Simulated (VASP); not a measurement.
# The crystal structure of TiNi

TiNi in the cubic space group Pm3̄m, a = 2.929 Å. Cell and atoms were relaxed with PBEsol with D3(BJ) dispersion in VASP.

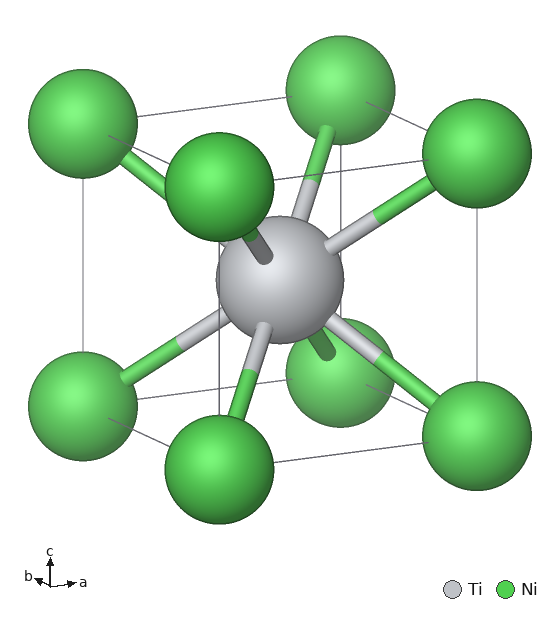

The picture shows more atoms than one cell owns: a corner is shared by eight cells, an edge by four and a face by two. That gives:

| element | place | drawn | share of each | atoms |
| --- | --- | --- | --- | --- |
| Ti | inside | 1 | 1 | 1 |
| Ni | at a corner | 8 | 1/8 | 1 |

So the cell holds 1 Ti and 1 Ni, which is one formula unit of TiNi.

Its volume is 25.14 Å³ and the atoms in it weigh 106.56 u, so the density is 106.56 × 1.6605 / 25.14 = 7.04 g/cm³.

Run time: 40 s on 2 MPI ranks of AMD EPYC 7R43 (Zen 3), shared host (VASP, cell relaxation, PBEsol+D3(BJ), spin-polarised, TiNi, 2 atoms, k-mesh 10×10×10, cutoff 450 eV).
